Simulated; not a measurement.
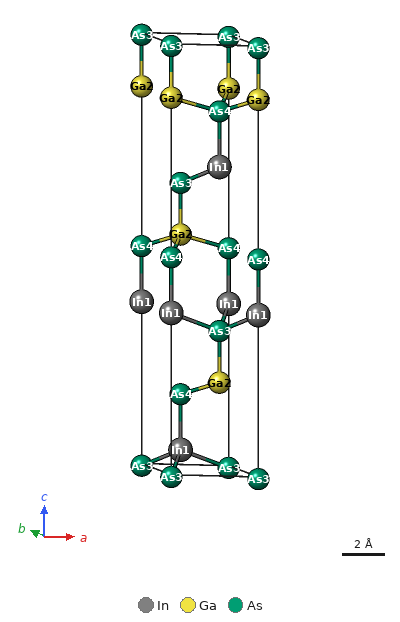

Fig. 1: The structure (ball-and-stick view of the cell 3 times as large as that of the calculation, set on its symmetry axes, seen slightly off an axis; atoms are numbered from 1 in the order of the input).

**Two runs on InGaAs2**

System: InGaAs2 (R3m, 4 atoms in the cell).
Method of run A: DFT, PBE, plane waves, PAW, PAW set soft_1, no spin polarisation.

The structure derives from a Materials Project entry. Text and figures count atoms from 1; the logs count them from 0 in places.

### The input, run A
```yaml
crystal:
  lattice:
    - [2.1103737072, 1.218424828, 6.9139886851]
    - [-2.1103737072, 1.218424828, 6.9139886851]
    - [0.0, -2.4368496559, 6.9139886851]
  atoms:
    - { symbol: In, position: [0.6245028427, 0.6245028427, 0.6245028427] }
    - { symbol: Ga, position: [0.1248532652, 0.1248532652, 0.1248532652] }
    - { symbol: As, position: [0.0051297681, 0.0051297681, 0.0051297681] }
    - { symbol: As, position: [0.495515124, 0.495515124, 0.495515124] }
basis:
  ecutwfc: "51.4 Ry"
kpoints:
  mp_grid: { grid: [12, 12, 12] }
hamiltonian:
  xc: pbe
  pseudopotentials: { kind: paw, paw: { folder: soft_1 } }
scf:
  occupations: { method: gaussian, width: 0.15 }
output:
  forces: true
  eigenvalues: true
  stress: true
```

Command:
```bash
dft run input.yaml --threads 2 --pin off --max-ram 4096MiB --backend cpu --events-out ev --progress --plain --runs-dir out
```

Hardware: 2 threads of Arm Neoverse N1, 98 GiB of memory available, shared host.

### Output, shortened to warnings, some set-up lines, iterations and results (run A)
```
Basis set: ecut = 699.3326265218916 eV, 4481 PW (Γ), FFT grids on a1−a3, a2−a3, a3, exchange–correlation on 80×80×128 points (8 copies of the dense FFT grid, shifted against one another)
Symmetry: 6 space group operations
k-points: 189 of 1728 (time reversal used)
Initial density: superposition of atomic densities (chi_scale 0.1, normalization cell, long waves kept (reshape's long-wave potential 0.03 eV rms))
[...]
SCF iter   1: F=—  HF=-19094.454767 eV  |F-HF|=—  |Δ(HF+E_count)|=         —  Δρ=3.45e-2  dr2=8.50e-1  ethr=3.10e-3  ⟨swp⟩=5.9  Hψ=25911  notcnv=0
SCF iter   2: F=—  HF=-19094.348918 eV  |F-HF|=—  |Δ(HF+E_count)|=   1.06e-1  Δρ=1.90e-2  dr2=2.88e-1  ethr=1.52e-3  ⟨swp⟩=2.0  Hψ=8780  notcnv=0  defer=288
SCF iter   3: F=—  HF=-19094.307042 eV  |F-HF|=—  |Δ(HF+E_count)|=   4.19e-2  Δρ=2.78e-3  dr2=1.43e-2  ethr=5.15e-4  ⟨swp⟩=3.0  Hψ=12272  notcnv=0  defer=288
SCF iter   4: F=—  HF=-19094.303822 eV  |F-HF|=—  |Δ(HF+E_count)|=   3.22e-3  Δρ=2.01e-3  dr2=7.35e-3  ethr=2.55e-5  ⟨swp⟩=2.0  Hψ=11098  notcnv=0  defer=100
SCF iter   5: F=—  HF=-19094.305892 eV  |F-HF|=—  |Δ(HF+E_count)|=   2.07e-3  Δρ=9.02e-4  dr2=2.27e-3  ethr=1.31e-5  ⟨swp⟩=2.0  Hψ=9315  notcnv=0  defer=100
SCF iter   6: F=—  HF=-19094.306570 eV  |F-HF|=—  |Δ(HF+E_count)|=   6.78e-4  Δρ=4.47e-4  dr2=3.66e-4  ethr=4.06e-6  ⟨swp⟩=2.0  Hψ=11431  notcnv=0  defer=100
SCF iter   7: F=—  HF=-19094.306882 eV  |F-HF|=—  |Δ(HF+E_count)|=   3.12e-4  Δρ=1.25e-4  dr2=3.70e-5  ethr=6.53e-7  ⟨swp⟩=2.0  Hψ=9546  notcnv=0  defer=100
SCF iter   8: F=—  HF=-19094.306926 eV  |F-HF|=—  |Δ(HF+E_count)|=   4.46e-5  Δρ=3.74e-5  dr2=7.80e-6  ethr=6.61e-8  ⟨swp⟩=2.0  Hψ=9549  notcnv=0  defer=100
SCF iter   9: F=—  HF=-19094.306927 eV  |F-HF|=—  |Δ(HF+E_count)|=   6.82e-7  Δρ=2.15e-5  dr2=2.42e-6  ethr=1.39e-8  ⟨swp⟩=7.1  Hψ=20874  notcnv=0  defer=57
SCF iter  10: F=—  HF=-19094.306927 eV  |F-HF|=—  |Δ(HF+E_count)|=   2.98e-8  Δρ=1.18e-5  dr2=5.76e-7  ethr=4.32e-9  ⟨swp⟩=2.0  Hψ=12540  notcnv=0  defer=57
SCF iter  11: F=-19094.306927 eV  HF=-19094.306927 eV  |F-HF|=9.31e-9  |Δ(HF+E_count)|=   1.10e-8  Δρ=6.27e-6  dr2=8.17e-8  ethr=1.79e-10  ⟨swp⟩=8.1  Hψ=32384  notcnv=0
SCF 1 converged in 11 iterations: F = -19094.306927 eV  dr2 = 8.17e-8
SCF converged after 11 iterations
Free energy (F): -19094.306927 eV
Harris-Foulkes:  -19094.306927 eV  (|F-HF|=9.31e-9)
Internal energy: -19094.306317 eV  (E = F + TS)
E sigma→0 (E₀):  -19094.306622 eV
Entropy (-TS):   -0.000610 eV (-0.152 meV/atom)
Fermi energy:    7.197780 eV
--- Per-component energies (eV) ---
  E_band       = -673.629551
  E_kinetic    = 523.609988
  E_local      = -7342.101455  (includes V_loc(G=0)·N_el)
  E_nonlocal   = -552.608985
  E_hartree    = 3949.005607
  E_xc         = -345.777967
  E_vxc        = -291.125376  (∫ρ·V_xc dr)
  E_paw        = -10228.068937  (= ΣΔE_a)
  E_vpaw       = -909.411327  (= ΣTr[D̂ρ^β])
  E_aug_tail   = -0.000032  (compensation charges beyond the density's cutoff)
  E_ewald      = -5098.364536
  E_smearing   = -0.000610  (= −TS)
  E_closure    = 0.000000  (closes the sum)
  Σ components = -19094.306927   (vs F -19094.306927, Δ=0.00e0)
--- Forces (eV/Å), atoms counted from 1 ---
  atom   1  In    -0.00000000     0.00000000     0.00140283
  atom   2  Ga     0.00000000     0.00000000     0.00433657
  atom   3  As     0.00000000    -0.00000000    -0.00129523
  atom   4  As    -0.00000000    -0.00000000    -0.00446934
  max |Σ_I F_I| component: 2.52e-5 eV/Å
--- Stress (GPa, compression-positive) ---
       -0.018104       0.000000       0.000000
        0.000000      -0.018104       0.000000
        0.000000       0.000000      -0.007911
  P = ⅓ Tr σ = -0.0147 GPa (-0.147 kbar)
```

Run B used a changed input.

### The two runs side by side

| quantity | run A | run B |
| --- | --- | --- |
| outcome | converged | converged |
| free energy per atom (eV) | −4773.5767 | −4772.8623 |
| gap on the mesh (eV) | 0.00 | 0.00 |
| pressure (GPa) | −0.01 | −0.55 |
| largest force (eV/Å) | 0.004 | 0.036 |
| SCF iterations | 11 | 11 |
| irreducible k-points | 189 | 189 |
| plane waves at Γ | 4481 | 1007 |
| wall time (shared host) | 2.3 min | 33 s |

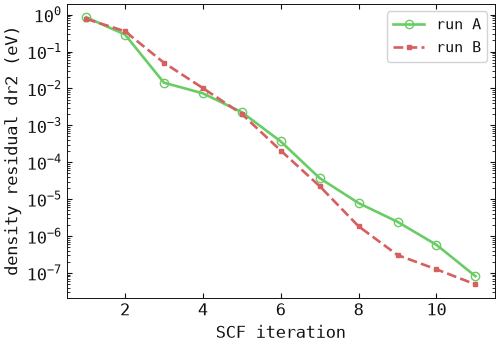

Fig. 2: Convergence of the two runs: density residual dr2 against the SCF iteration. Run A takes 11 iterations in all, and run B takes 11.

Which change of the input explains these differences?

The change (lines with − go, lines with + come):
```diff
-  ecutwfc: "51.4 Ry"
+  ecutwfc: "18.4 Ry"
```

The free energy of run B is 714.4 meV per atom higher, which measures how much it depends on this numerical setting. The pressure goes from −0.01 to −0.55 GPa. The largest force goes from 0.004 to 0.036 eV/Å. More plane waves can only lower the energy of a fixed Hamiltonian, so the higher cutoff gives the lower value. The number of SCF iterations is the same. The plane waves at Γ go from 4481 to 1007. On the same kind of shared host run B took about 0.24 times as long.

### Output, shortened to warnings, some set-up lines, iterations and results (run B)
```
Warning: basis.ecutwfc = 250.34475346308957 eV is below the records' recommended 420 eV, and the density's cutoff is lower with it unless basis.ecutrho_ratio is high enough to keep the records' density cutoff: compare with a run at a higher cutoff
Basis set: ecut = 250.34475346308957 eV, 1007 PW (Γ), FFT grids on a1−a3, a2−a3, a3, exchange–correlation on 48×48×80 points (8 copies of the dense FFT grid, shifted against one another)
Symmetry: 6 space group operations
k-points: 189 of 1728 (time reversal used)
Initial density: superposition of atomic densities (chi_scale 0.1, normalization cell, long waves kept (reshape's long-wave potential 0.03 eV rms))
[...]
SCF iter   1: F=—  HF=-19091.791236 eV  |F-HF|=—  |Δ(HF+E_count)|=         —  Δρ=3.19e-2  dr2=7.66e-1  ethr=3.10e-3  ⟨swp⟩=5.3  Hψ=21812  notcnv=0
SCF iter   2: F=—  HF=-19091.494239 eV  |F-HF|=—  |Δ(HF+E_count)|=   2.97e-1  Δρ=2.23e-2  dr2=3.54e-1  ethr=1.37e-3  ⟨swp⟩=2.0  Hψ=14074  notcnv=0  defer=290
SCF iter   3: F=—  HF=-19091.456855 eV  |F-HF|=—  |Δ(HF+E_count)|=   3.74e-2  Δρ=5.76e-3  dr2=4.96e-2  ethr=6.32e-4  ⟨swp⟩=1.9  Hψ=6332  notcnv=0  defer=290
SCF iter   4: F=—  HF=-19091.444711 eV  |F-HF|=—  |Δ(HF+E_count)|=   1.21e-2  Δρ=2.11e-3  dr2=1.02e-2  ethr=8.86e-5  ⟨swp⟩=2.6  Hψ=10257  notcnv=0  defer=290
SCF iter   5: F=—  HF=-19091.448138 eV  |F-HF|=—  |Δ(HF+E_count)|=   3.43e-3  Δρ=1.11e-3  dr2=2.03e-3  ethr=1.82e-5  ⟨swp⟩=2.0  Hψ=9533  notcnv=0  defer=101
SCF iter   6: F=—  HF=-19091.448991 eV  |F-HF|=—  |Δ(HF+E_count)|=   8.53e-4  Δρ=4.11e-4  dr2=2.07e-4  ethr=3.63e-6  ⟨swp⟩=2.0  Hψ=11428  notcnv=0  defer=101
SCF iter   7: F=—  HF=-19091.449329 eV  |F-HF|=—  |Δ(HF+E_count)|=   3.38e-4  Δρ=1.48e-4  dr2=2.24e-5  ethr=3.69e-7  ⟨swp⟩=2.0  Hψ=11434  notcnv=0  defer=101
SCF iter   8: F=—  HF=-19091.449394 eV  |F-HF|=—  |Δ(HF+E_count)|=   6.51e-5  Δρ=3.58e-5  dr2=1.83e-6  ethr=4.00e-8  ⟨swp⟩=2.0  Hψ=11535  notcnv=0  defer=101
SCF iter   9: F=—  HF=-19091.449399 eV  |F-HF|=—  |Δ(HF+E_count)|=   4.69e-6  Δρ=1.06e-5  dr2=3.05e-7  ethr=3.27e-9  ⟨swp⟩=2.0  Hψ=11046  notcnv=0  defer=101
SCF iter  10: F=—  HF=-19091.449399 eV  |F-HF|=—  |Δ(HF+E_count)|=   2.09e-7  Δρ=6.01e-6  dr2=1.25e-7  ethr=1.79e-10  ⟨swp⟩=6.8  Hψ=24986  notcnv=0
SCF iter  11: F=-19091.449399 eV  HF=-19091.449399 eV  |F-HF|=4.32e-9  |Δ(HF+E_count)|=   5.24e-8  Δρ=3.43e-6  dr2=4.89e-8  ethr=1.79e-10  ⟨swp⟩=4.9  Hψ=21831  notcnv=0
SCF 1 converged in 11 iterations: F = -19091.449399 eV  dr2 = 4.89e-8
SCF converged after 11 iterations
Free energy (F): -19091.449399 eV
Harris-Foulkes:  -19091.449399 eV  (|F-HF|=4.32e-9)
Internal energy: -19091.448782 eV  (E = F + TS)
E sigma→0 (E₀):  -19091.449090 eV
Entropy (-TS):   -0.000617 eV (-0.154 meV/atom)
Fermi energy:    7.166938 eV
--- Per-component energies (eV) ---
  E_band       = -700.285245
  E_kinetic    = 526.950679
  E_local      = -7355.222644  (includes V_loc(G=0)·N_el)
  E_nonlocal   = -518.589942
  E_hartree    = 3964.491965
  E_xc         = -345.824427
  E_vxc        = -291.070982  (∫ρ·V_xc dr)
  E_paw        = -10264.885390  (= ΣΔE_a)
  E_vpaw       = -991.334571  (= ΣTr[D̂ρ^β])
  E_aug_tail   = -0.004487  (compensation charges beyond the density's cutoff)
  E_ewald      = -5098.364536
  E_smearing   = -0.000617  (= −TS)
  E_closure    = 0.000000  (closes the sum)
  Σ components = -19091.449399   (vs F -19091.449399, Δ=0.00e0)
--- Forces (eV/Å), atoms counted from 1 ---
  atom   1  In    -0.00000000     0.00000000     0.02455478
  atom   2  Ga     0.00000000     0.00000000     0.02916588
  atom   3  As     0.00000000    -0.00000000    -0.01731817
  atom   4  As    -0.00000000    -0.00000000    -0.03642919
  max |Σ_I F_I| component: 2.67e-5 eV/Å
--- Stress (GPa, compression-positive) ---
       -0.701014       0.000000       0.000000
        0.000000      -0.701014       0.000000
        0.000000       0.000000      -0.258861
  P = ⅓ Tr σ = -0.5536 GPa (-5.536 kbar)
```

For run B: These settings are looser than, or depart from, a standard set-up, so the numbers are not reference values for this system. Warnings: the cutoff is below the recommended one.
